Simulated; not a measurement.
# RbCo₂Se₂: crystal structure

RbCo₂Se₂ (space group I4/mmm, No. 139), with a = 3.762 Å and c = 13.206 Å. The picture shows the structure after relaxing cell and atoms with PBEsol with D3(BJ) dispersion.

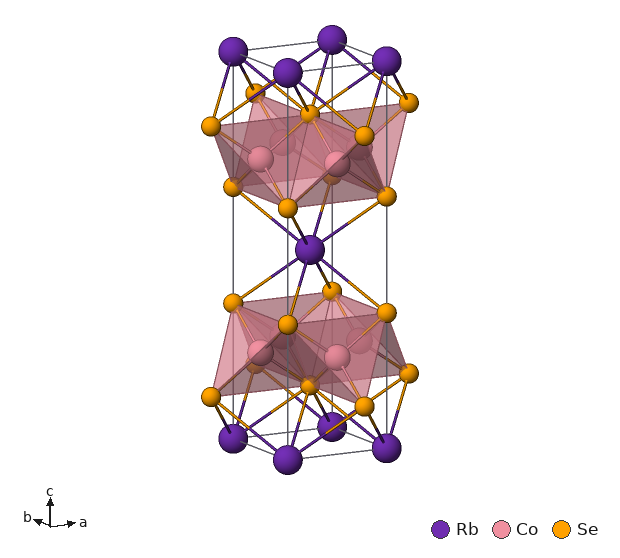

The Co atoms sit inside the shaded polyhedra. The frame is the conventional cell. Atoms beyond the cell are drawn where they complete the neighbours of those inside.

Each Rb has eight Se neighbours, 3.32 Å away, at the corners of a cube. Around each Co lie four Se, at the corners of a regular tetrahedron, 2.29 Å away. The RbSe₈ cubes share faces and edges with one another. The CoSe₄ tetrahedra share edges and corners with one another. Each Se is bound to four Co and four Rb. Taken together, the bonds run through the whole crystal in three dimensions.

The conventional cell holds 2 formula units in 186.9 Å³, which makes a density of 6.42 g/cm³. The run says nothing on whether this crystal structure is the stable one.

Run time: 1.9 min on 8 threads of Intel Xeon at 2.70GHz, shared host (cell relaxation, PBEsol+D3(BJ), spin-polarised, RbCo2Se2, 5 atoms, k-mesh 10×10×10, cutoff 420 eV).
